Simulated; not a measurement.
# AlF₃H₅NSi: a spread of methods and bases

Aim: run AlF₃H₅NSi under a spread of inputs, and see what each costs and gives.

Method: the settings change from run to run; program: unnamed code, Gaussian basis.

### Step 1. The geometry

The structure was relaxed beforehand with PBE0-D4 in a triple-zeta def2 set.

SMILES `[F][Al-]([F])([F])[NH2+][SiH3]`, 11 atoms, charge 0, spin multiplicity 1.

Atoms are counted from 1 here; the program's logs count them from 0.

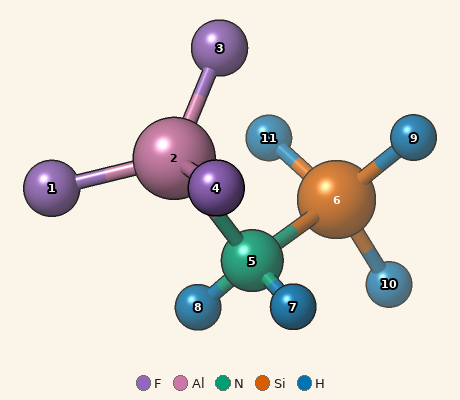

The structure; fluorine purple, aluminium pink, nitrogen teal, silicon orange, hydrogen blue; atoms are numbered from 1 in the order of the file.

### Step 2. wB97X-V/ANO-RCC-VTZP

This run has a point charge of 1.00 e beside it.

The input, in.yaml:

```yaml
crystal:
  periodic: [false, false, false]
  atoms:
    - {symbol: F, position_ang: [-1.957027, -1.872712, -0.411143]}
    - {symbol: Al, position_ang: [-0.342236, -1.626263, -0.138280]}
    - {symbol: F, position_ang: [0.122377, -1.499472, 1.453180]}
    - {symbol: F, position_ang: [0.722544, -2.388255, -1.152342]}
    - {symbol: N, position_ang: [-0.130107, 0.273539, -0.691939]}
    - {symbol: Si, position_ang: [0.439798, 1.345370, 0.646016]}
    - {symbol: H, position_ang: [0.515967, 0.279400, -1.478583]}
    - {symbol: H, position_ang: [-1.031648, 0.575106, -1.055981]}
    - {symbol: H, position_ang: [1.764631, 0.846259, 1.055890]}
    - {symbol: H, position_ang: [0.548459, 2.718347, 0.091906]}
    - {symbol: H, position_ang: [-0.587357, 1.291681, 1.701676]}
basis:
  gaussian: {orbitals: ANO-RCC-VTZP, point_charges: [{charge: 1.00, position_ang: [4.950, 0.640, -0.335]}]}
hamiltonian: {xc: {name: wB97X-V}}
```

On the command line:

```
$ dft run in.yaml --threads 4 --pin off --events-out ev --progress --plain --max-ram 10444MiB
```

Standard output:

```text
Functional definition: wB97X-V
  name "wB97X-V"
  cite "Mardirossian & Head-Gordon, Phys. Chem. Chem. Phys. 16, 9904 (2014) doi:10.1039/C3CP54374A"
  cite "Becke, J. Chem. Phys. 107, 8554 (1997) doi:10.1063/1.475007"
  cite "Vydrov & Van Voorhis, J. Chem. Phys. 133, 244103 (2010) doi:10.1063/1.3521275"
  parameter omega = 0.3/bohr
  parameter cx = 0.167
  parameter cx1 = 0.603
  parameter cx2 = 1.194
  parameter css0 = 0.556
  parameter css1 = -0.257
  parameter cos0 = 1.219
  parameter cos1 = -1.850
  parameter b = 6.0
  parameter c = 0.01
  exchange = spin_sum(e_x_unif_sr(omega)*poly(b97_u_x, 1 - cx, cx1, cx2)) + cx*exact_x_sr(omega) + exact_x_lr(omega)
  correlation = spin_sum(e_c_pw_same_spin*poly(b97_u_same, css0, css1))
      + integral(e_c_pw_opposite_spin*poly(b97_u_opposite, cos0, cos1)) + vv10(b, c)
1909 factors; their error is unknown
461 factors; integrals over basis functions are off by at most 5.2e-6 eV
mean field evaluation 1: about -24234.0871 eV, gradient 6.7e1 eV
mean field evaluation 2: about -24234.2810 eV, gradient 7.3e1 eV
mean field evaluation 4: about -24241.1836 eV, gradient 2.6e0 eV
mean field evaluation 8: about -24241.2021 eV, gradient 6.2e-2 eV
mean field evaluation 16: about -24241.2663 eV, gradient 3.6e-5 eV
mean field -24241.26634304 eV, -890.8501067861 hartree, gradient 3.6e-5 eV, S^2 0.000000; 0 other end points of the search recorded, 0 dependent functions left out
reference -24241.26633944 eV, -890.8501066541 hartree; 33, 33 occupied and 225, 225 virtual orbitals, 1909 factors
Total energy: -24241.26633944 eV, -890.8501066541 hartree
Relativity: scalar
```

Wall time 18 s (4 threads of Arm Neoverse V2, shared host); peak memory 1.1 GiB.

### Step 3. HF/def2-mTZVPP

Set apart from the defaults: multiplicity 3, restricted open-shell orbitals, a grid of angular degree 47, relativity set to none.

in.yaml, as its differences from that of step 2:

```diff
@@ -15,3 +15,4 @@
 basis:
-  gaussian: {orbitals: ANO-RCC-VTZP, point_charges: [{charge: 1.00, position_ang: [4.950, 0.640, -0.335]}]}
-hamiltonian: {xc: {name: wB97X-V}}
+  gaussian: {orbitals: def2-mTZVPP, final_grid: {core_spheres: 20, valence_spheres: 16, degree: 47}}
+magnetization: {spin_polarized: false, initial_magnetization: 2}
+hamiltonian: {xc: {name: HF}, pseudopotentials: {relativity: none}}
```

Same command.

Standard output:

```text
Functional definition: HF
  name "HF"
  cite "Fock, Z. Phys. 61, 126 (1930) doi:10.1007/BF01340294"
  parent pbe
  exchange = exact_x
  correlation = 0
1678 factors; their error is unknown
mean field evaluation 1: about -24118.2196 eV, gradient 5.7e1 eV
mean field evaluation 2: about -24113.9926 eV, gradient 6.8e1 eV
mean field evaluation 4: about -24127.0337 eV, gradient 7.5e0 eV
mean field evaluation 8: about -24127.5154 eV, gradient 2.0e-1 eV
mean field evaluation 16: about -24128.1521 eV, gradient 6.7e-4 eV
mean field evaluation 32: about -23955.2043 eV, gradient 2.6e2 eV
mean field evaluation 64: about -24124.0961 eV, gradient 1.5e1 eV
mean field evaluation 96: about -24123.4264 eV, gradient 1.5e1 eV
mean field evaluation 128: about -24121.7783 eV, gradient 1.6e1 eV
mean field evaluation 160: about -24124.8950 eV, gradient 1.1e1 eV
mean field evaluation 192: about -24121.9553 eV, gradient 1.1e1 eV
mean field evaluation 224: about -24125.1197 eV, gradient 2.1e0 eV
mean field evaluation 256: about -24127.5360 eV, gradient 8.0e-2 eV
mean field -24128.15208260 eV, -886.6932343868 hartree, gradient 2.2e-5 eV, S^2 2.000000; 2 other end points of the search recorded, 0 dependent functions left out
reference -24128.15208260 eV, -886.6932343868 hartree; 34, 32 occupied and 136, 138 virtual orbitals, 1678 factors
Total energy: -24128.15208260 eV, -886.6932343868 hartree
```

Wall time 17 s (4 threads of Arm Neoverse V2, shared host); peak memory 0.91 GiB.

### Step 4. r2SCAN0/6-31G*

Options: density fitting with def2-universal-jkfit.

in.yaml, as its differences from that of step 3:

```diff
@@ -15,4 +15,3 @@
 basis:
-  gaussian: {orbitals: def2-mTZVPP, final_grid: {core_spheres: 20, valence_spheres: 16, degree: 47}}
-magnetization: {spin_polarized: false, initial_magnetization: 2}
-hamiltonian: {xc: {name: HF}, pseudopotentials: {relativity: none}}
+  gaussian: {orbitals: "6-31G*", fitting: {mean_field: def2-universal-jkfit}}
+hamiltonian: {xc: {name: r2SCAN0}}
```

Same command.

Standard output:

```text
Functional definition: r2SCAN0
  name "r2SCAN0"
  cite "Bursch, Neugebauer, Ehlert & Grimme, J. Chem. Phys. 156, 134105 (2022) doi:10.1063/5.0086040"
  cite "Furness, Kaplan, Ning, Perdew & Sun, J. Phys. Chem. Lett. 11, 8208 (2020) doi:10.1021/acs.jpclett.0c02405"
  cite "Furness, Kaplan, Ning, Perdew & Sun, J. Phys. Chem. Lett. 11, 9248 (2020) doi:10.1021/acs.jpclett.0c03077"
  parent r2scan
  parameter a = 0.25
  parameter k0 = 0.174
  parameter k1 = 0.065
  parameter a1 = 4.9479
  exchange = (1 - a)*r2scan_x(k0 = k0, k1 = k1, a1 = a1) + a*exact_x
  correlation = r2scan_c
654 factors; integrals over basis functions are off by at most 7.4e-2 eV
mean field evaluation 1: about -24189.8591 eV, gradient 6.5e1 eV
mean field evaluation 2: about -24186.5661 eV, gradient 8.0e1 eV
mean field evaluation 4: about -24196.4204 eV, gradient 1.7e0 eV
mean field evaluation 8: about -24196.4335 eV, gradient 2.6e-2 eV
mean field -24196.43346917 eV, -889.2025290604 hartree, gradient 5.7e-5 eV, S^2 0.000000; 0 other end points of the search recorded, 0 dependent functions left out
reference -24196.43348304 eV, -889.2025295699 hartree; 33, 33 occupied and 75, 75 virtual orbitals, 654 factors
Total energy: -24196.43348304 eV, -889.2025295699 hartree
```

Run time: 2.2 s. Hardware: 4 threads of Arm Neoverse V2, shared host; peak memory 0.52 GiB.

### Step 5. B97/aug-pcseg-2

This run has coordinates scaled by 1.12, high accuracy.

The input, in.yaml:

```yaml
crystal:
  periodic: [false, false, false]
  atoms:
    - {symbol: F, position_ang: [-2.191870, -2.097437, -0.460480]}
    - {symbol: Al, position_ang: [-0.383304, -1.821415, -0.154874]}
    - {symbol: F, position_ang: [0.137062, -1.679408, 1.627561]}
    - {symbol: F, position_ang: [0.809250, -2.674846, -1.290623]}
    - {symbol: N, position_ang: [-0.145720, 0.306364, -0.774972]}
    - {symbol: Si, position_ang: [0.492573, 1.506815, 0.723538]}
    - {symbol: H, position_ang: [0.577883, 0.312929, -1.656013]}
    - {symbol: H, position_ang: [-1.155446, 0.644118, -1.182699]}
    - {symbol: H, position_ang: [1.976387, 0.947810, 1.182597]}
    - {symbol: H, position_ang: [0.614274, 3.044549, 0.102934]}
    - {symbol: H, position_ang: [-0.657839, 1.446682, 1.905877]}
basis:
  gaussian: {orbitals: aug-pcseg-2}
hamiltonian: {xc: {name: B97}}
accuracy: high
output: {forces: true}
```

The command is unchanged.

Standard output:

```text
Functional definition: B97
  name "B97"
  cite "Becke, J. Chem. Phys. 107, 8554 (1997) doi:10.1063/1.475007"
  parameter cx = 0.1943
  parameter cx0 = 0.8094
  parameter cx1 = 0.5073
  parameter cx2 = 0.7481
  parameter css0 = 0.1737
  parameter css1 = 2.3487
  parameter css2 = -2.4868
  parameter cos0 = 0.9454
  parameter cos1 = 0.7471
  parameter cos2 = -4.5961
  exchange = spin_sum(e_x_unif_s*poly(b97_u_x, cx0, cx1, cx2)) + cx*exact_x
  correlation = spin_sum(e_c_pw_same_spin*poly(b97_u_same, css0, css1, css2))
      + integral(e_c_pw_opposite_spin*poly(b97_u_opposite, cos0, cos1, cos2))
6372 factors; integrals over basis functions are off by at most 3.5e-9 eV
mean field evaluation 1: about -24190.3996 eV, gradient 8.4e1 eV
mean field evaluation 2: about -24163.1291 eV, gradient 1.5e2 eV
mean field evaluation 4: about -24201.6061 eV, gradient 7.7e0 eV
mean field evaluation 8: about -24201.8256 eV, gradient 1.8e-1 eV
mean field evaluation 16: about -24201.8257 eV, gradient 6.7e-5 eV
mean field -24201.82572043 eV, -889.4006906391 hartree, gradient 7.5e-8 eV, S^2 0.000000; 0 other end points of the search recorded, 0 dependent functions left out
the calculation of the forces begins
reference -24201.82572510 eV, -889.4006908109 hartree; 33, 33 occupied and 366, 366 virtual orbitals, 6372 factors
Total energy: -24201.82572510 eV, -889.4006908109 hartree
Atom 0 at    -2.191870    -2.097437    -0.460480 Å, force     3.387915     0.551487     0.560150 eV/Å
Atom 1 at    -0.383304    -1.821415    -0.154874 Å, force    -0.033695    -0.325334     0.103237 eV/Å
Atom 2 at     0.137062    -1.679408     1.627561 Å, force    -0.939636    -0.180400    -3.270152 eV/Å
Atom 3 at     0.809250    -2.674846    -1.290623 Å, force    -2.228292     1.632044     2.113744 eV/Å
Atom 4 at    -0.145720     0.306364    -0.774972 Å, force    -0.288209     0.678262    -1.523539 eV/Å
Atom 5 at     0.492573     1.506815     0.723538 Å, force    -0.116042    -0.088854    -0.379624 eV/Å
Atom 6 at     0.577883     0.312929    -1.656013 Å, force    -2.330915     0.111515     2.770967 eV/Å
Atom 7 at    -1.155446     0.644118    -1.182699 Å, force     3.264911    -0.958037     1.242418 eV/Å
Atom 8 at     1.976387     0.947810     1.182597 Å, force    -2.131038     0.714134    -0.696536 eV/Å
Atom 9 at     0.614274     3.044549     0.102934 Å, force    -0.188059    -2.142512     0.802345 eV/Å
Atom 10 at    -0.657839     1.446682     1.905877 Å, force     1.603060     0.007694    -1.723011 eV/Å
Dipole moment:     0.213229     1.422031    -0.214212 e Å
```

It took 2 min on 4 threads of Arm Neoverse V2, shared host; peak memory 6.5 GiB.

Largest force 3.623 eV/Å, dipole 6.98 D.

### Step 6. PBE0-DH/def2-TZVP

Set apart from the defaults: high accuracy.

The input, in.yaml:

```yaml
crystal:
  periodic: [false, false, false]
  atoms:
    - {symbol: F, position_ang: [-1.957027, -1.872712, -0.411143]}
    - {symbol: Al, position_ang: [-0.342236, -1.626263, -0.138280]}
    - {symbol: F, position_ang: [0.122377, -1.499472, 1.453180]}
    - {symbol: F, position_ang: [0.722544, -2.388255, -1.152342]}
    - {symbol: N, position_ang: [-0.130107, 0.273539, -0.691939]}
    - {symbol: Si, position_ang: [0.439798, 1.345370, 0.646016]}
    - {symbol: H, position_ang: [0.515967, 0.279400, -1.478583]}
    - {symbol: H, position_ang: [-1.031648, 0.575106, -1.055981]}
    - {symbol: H, position_ang: [1.764631, 0.846259, 1.055890]}
    - {symbol: H, position_ang: [0.548459, 2.718347, 0.091906]}
    - {symbol: H, position_ang: [-0.587357, 1.291681, 1.701676]}
basis:
  gaussian: {orbitals: def2-TZVP}
hamiltonian: {xc: {name: PBE0-DH}}
accuracy: high
output: {forces: true}
```

Launched as before.

Standard output:

```text
Functional definition: PBE0-DH
  name "PBE0-DH"
  cite "Brémond & Adamo, J. Chem. Phys. 135, 024106 (2011) doi:10.1063/1.3604569"
  cite "Perdew, Burke & Ernzerhof, Phys. Rev. Lett. 77, 3865 (1996) doi:10.1103/PhysRevLett.77.3865"
  parameter a = 1/2
  parameter c = 1/8
  exchange = (1 - a)*pbe_x + a*exact_x
  correlation = (1 - c)*pbe_c + c*(mp2_os + mp2_ss)
4098 factors; integrals over basis functions are off by at most 2.7e-8 eV
mean field evaluation 1: about -24180.9598 eV, gradient 6.6e1 eV
mean field evaluation 2: about -24181.0440 eV, gradient 6.7e1 eV
mean field evaluation 4: about -24187.6599 eV, gradient 3.0e0 eV
mean field evaluation 8: about -24187.6850 eV, gradient 2.8e-1 eV
mean field evaluation 16: about -24187.6852 eV, gradient 2.9e-5 eV
mean field -24187.68515958 eV, -888.8810346126 hartree, gradient 9.6e-8 eV, S^2 0.000000; 0 other end points of the search recorded, 0 dependent functions left out
14 core orbitals not correlated: weight in the atoms' cores, before any rotation towards them, 1.000 or more for the frozen orbitals, at most 0.000 for the correlated occupied ones
reference -24187.68516218 eV, -888.8810347082 hartree; 19, 19 occupied and 195, 195 virtual orbitals, 4098 factors
second order -37.97945235 eV of doubles, -0.00000000 eV of singles
the calculation of the forces begins
Total energy: -24192.43259372 eV, -889.0554995995 hartree
Atom 0 at    -1.957027    -1.872712    -0.411143 Å, force     0.199315     0.027766     0.031080 eV/Å
Atom 1 at    -0.342236    -1.626263    -0.138280 Å, force    -0.003918    -0.035474     0.008846 eV/Å
Atom 2 at     0.122377    -1.499472     1.453180 Å, force    -0.056907    -0.008681    -0.198794 eV/Å
Atom 3 at     0.722544    -2.388255    -1.152342 Å, force    -0.133659     0.091763     0.123164 eV/Å
Atom 4 at    -0.130107     0.273539    -0.691939 Å, force    -0.003186     0.035152    -0.030593 eV/Å
Atom 5 at     0.439798     1.345370     0.646016 Å, force    -0.006906    -0.009113    -0.032422 eV/Å
Atom 6 at     0.515967     0.279400    -1.478583 Å, force    -0.092534     0.001129     0.114816 eV/Å
Atom 7 at    -1.031648     0.575106    -1.055981 Å, force     0.130352    -0.042014     0.053073 eV/Å
Atom 8 at     1.764631     0.846259     1.055890 Å, force    -0.094973     0.034426    -0.030180 eV/Å
Atom 9 at     0.548459     2.718347     0.091906 Å, force    -0.009907    -0.098769     0.038778 eV/Å
Atom 10 at    -0.587357     1.291681     1.701676 Å, force     0.072324     0.003815    -0.077768 eV/Å
Dipole moment:     0.156197     1.206891    -0.272529 e Å
```

Run time: 53 s. Hardware: 4 threads of Arm Neoverse V2, shared host; peak memory 1.7 GiB.

Largest force 0.207 eV/Å, dipole 5.99 D.

### Step 7. wPBEh/aug-cc-pVTZ

Options: unrestricted orbitals, atoms shaken by 0.08 Å, relativity set to none, the search for lower states set to off.

The input, in.yaml:

```yaml
crystal:
  periodic: [false, false, false]
  atoms:
    - {symbol: F, position_ang: [-1.829642, -1.926722, -0.485425]}
    - {symbol: Al, position_ang: [-0.444879, -1.660342, -0.101942]}
    - {symbol: F, position_ang: [0.072020, -1.471083, 1.376163]}
    - {symbol: F, position_ang: [0.828937, -2.189073, -1.077644]}
    - {symbol: N, position_ang: [-0.098791, 0.314131, -0.767271]}
    - {symbol: Si, position_ang: [0.465765, 1.438012, 0.661042]}
    - {symbol: H, position_ang: [0.618379, 0.305214, -1.670344]}
    - {symbol: H, position_ang: [-0.924588, 0.704479, -1.008072]}
    - {symbol: H, position_ang: [1.766629, 0.870328, 1.213882]}
    - {symbol: H, position_ang: [0.673863, 2.714137, 0.064704]}
    - {symbol: H, position_ang: [-0.391640, 1.247568, 1.586394]}
basis:
  gaussian: {orbitals: aug-cc-pVTZ}
magnetization: {spin_polarized: true, initial_magnetization: 0}
hamiltonian: {xc: {name: wPBEh}, pseudopotentials: {relativity: none}}
scf: {lower_state_search: off}
```

Same command.

Standard output:

```text
Functional definition: wPBEh
  name "wPBEh"
  cite "Heyd, Scuseria & Ernzerhof, J. Chem. Phys. 118, 8207 (2003) doi:10.1063/1.1564060"
  cite "Krukau, Vydrov, Izmaylov & Scuseria, J. Chem. Phys. 125, 224106 (2006) doi:10.1063/1.2404663"
  cite "Heyd & Scuseria, J. Chem. Phys. 120, 7274 (2004) doi:10.1063/1.1668634"
  cite "Ernzerhof & Perdew, J. Chem. Phys. 109, 3313 (1998) doi:10.1063/1.476928"
  cite "Perdew, Burke & Ernzerhof, Phys. Rev. Lett. 77, 3865 (1996) doi:10.1103/PhysRevLett.77.3865"
  parent pbe
  parameter a = 0.25
  parameter omega = 0.11/bohr
  exchange = wpbe_x - a*pbe_x_sr(omega) + a*exact_x_sr(omega)
  correlation = pbe_c
these checks for a lower state are left out or cut short: stability, starts, cluster_reference, orbital_swaps, neighbouring_geometries, increment
1867 factors; their error is unknown
151 factors; integrals over basis functions are off by at most 1.7e-6 eV
mean field evaluation 1: about -24181.0596 eV, gradient 6.1e1 eV
mean field evaluation 2: about -24162.9589 eV, gradient 9.4e1 eV
mean field evaluation 4: about -24192.5663 eV, gradient 3.3e0 eV
mean field evaluation 8: about -24192.5996 eV, gradient 6.8e-2 eV
mean field evaluation 16: about -24192.6557 eV, gradient 2.6e-3 eV
mean field -24192.65567049 eV, -889.0636975195 hartree, gradient 8.3e-6 eV, S^2 0.000000; 0 other end points of the search recorded, 0 dependent functions left out
reference -24192.65573320 eV, -889.0636998239 hartree; 33, 33 occupied and 366, 366 virtual orbitals, 1867 factors
Total energy: -24192.65573320 eV, -889.0636998239 hartree
Checks for a lower state left out: stability, starts, cluster_reference, orbital_swaps, neighbouring_geometries, increment
```

Wall time 16 s (4 threads of Arm Neoverse V2, shared host); peak memory 2.2 GiB.

⟨S²⟩ 0.000.

### Step 8. LC-wPBE/ANO-RCC-VTZP

Set apart from the defaults: density fitting with cc-pVTZ-jkfit.

The input, in.yaml:

```yaml
crystal:
  periodic: [false, false, false]
  atoms:
    - {symbol: F, position_ang: [-1.957027, -1.872712, -0.411143]}
    - {symbol: Al, position_ang: [-0.342236, -1.626263, -0.138280]}
    - {symbol: F, position_ang: [0.122377, -1.499472, 1.453180]}
    - {symbol: F, position_ang: [0.722544, -2.388255, -1.152342]}
    - {symbol: N, position_ang: [-0.130107, 0.273539, -0.691939]}
    - {symbol: Si, position_ang: [0.439798, 1.345370, 0.646016]}
    - {symbol: H, position_ang: [0.515967, 0.279400, -1.478583]}
    - {symbol: H, position_ang: [-1.031648, 0.575106, -1.055981]}
    - {symbol: H, position_ang: [1.764631, 0.846259, 1.055890]}
    - {symbol: H, position_ang: [0.548459, 2.718347, 0.091906]}
    - {symbol: H, position_ang: [-0.587357, 1.291681, 1.701676]}
basis:
  gaussian: {orbitals: ANO-RCC-VTZP, fitting: {mean_field: cc-pVTZ-jkfit}}
hamiltonian: {xc: {name: LC-wPBE}}
output: {forces: true}
```

The command is unchanged.

Standard output:

```text
Functional definition: LC-wPBE
  name "LC-wPBE"
  cite "Vydrov & Scuseria, J. Chem. Phys. 125, 234109 (2006) doi:10.1063/1.2409292"
  cite "Heyd & Scuseria, J. Chem. Phys. 120, 7274 (2004) doi:10.1063/1.1668634"
  cite "Ernzerhof & Perdew, J. Chem. Phys. 109, 3313 (1998) doi:10.1063/1.476928"
  cite "Perdew, Burke & Ernzerhof, Phys. Rev. Lett. 77, 3865 (1996) doi:10.1103/PhysRevLett.77.3865"
  parent pbe
  parameter omega = 0.4/bohr
  exchange = pbe_x_sr(omega) + exact_x_lr(omega)
  correlation = pbe_c
708 factors; integrals over basis functions are off by at most 1.2e0 eV
708 factors; integrals over basis functions are off by at most 6.3e-3 eV
mean field evaluation 1: about -24229.5198 eV, gradient 7.0e1 eV
mean field evaluation 2: about -24229.7077 eV, gradient 7.6e1 eV
mean field evaluation 4: about -24237.0862 eV, gradient 2.8e0 eV
mean field evaluation 8: about -24237.1053 eV, gradient 7.4e-2 eV
mean field evaluation 16: about -24237.1053 eV, gradient 2.4e-5 eV
mean field -24237.10533405 eV, -890.6971925264 hartree, gradient 2.4e-5 eV, S^2 0.000000; 0 other end points of the search recorded, 0 dependent functions left out
the calculation of the forces begins
reference -24237.10533406 eV, -890.6971925268 hartree; 33, 33 occupied and 225, 225 virtual orbitals, 708 factors
Total energy: -24237.10533406 eV, -890.6971925268 hartree
Relativity: scalar
Atom 0 at    -1.957027    -1.872712    -0.411143 Å, force    -0.277867    -0.057068    -0.045067 eV/Å
Atom 1 at    -0.342236    -1.626263    -0.138280 Å, force     0.034757     0.254816    -0.052798 eV/Å
Atom 2 at     0.122377    -1.499472     1.453180 Å, force     0.071225    -0.009639     0.265024 eV/Å
Atom 3 at     0.722544    -2.388255    -1.152342 Å, force     0.179103    -0.145009    -0.171555 eV/Å
Atom 4 at    -0.130107     0.273539    -0.691939 Å, force    -0.019677     0.041051    -0.095180 eV/Å
Atom 5 at     0.439798     1.345370     0.646016 Å, force     0.025573     0.039185     0.052971 eV/Å
Atom 6 at     0.515967     0.279400    -1.478583 Å, force    -0.048959    -0.020054     0.068532 eV/Å
Atom 7 at    -1.031648     0.575106    -1.055981 Å, force     0.065473    -0.042460     0.036398 eV/Å
Atom 8 at     1.764631     0.846259     1.055890 Å, force    -0.077492     0.025766    -0.020492 eV/Å
Atom 9 at     0.548459     2.718347     0.091906 Å, force    -0.012303    -0.087343     0.022078 eV/Å
Atom 10 at    -0.587357     1.291681     1.701676 Å, force     0.060168     0.000756    -0.059911 eV/Å
Dipole moment:     0.160276     1.222796    -0.268767 e Å
```

Wall time 8 s (4 threads of Arm Neoverse V2, shared host); peak memory 0.91 GiB.

Largest force 0.287 eV/Å, dipole 6.06 D.

(Part 1 of 2 ends here.)
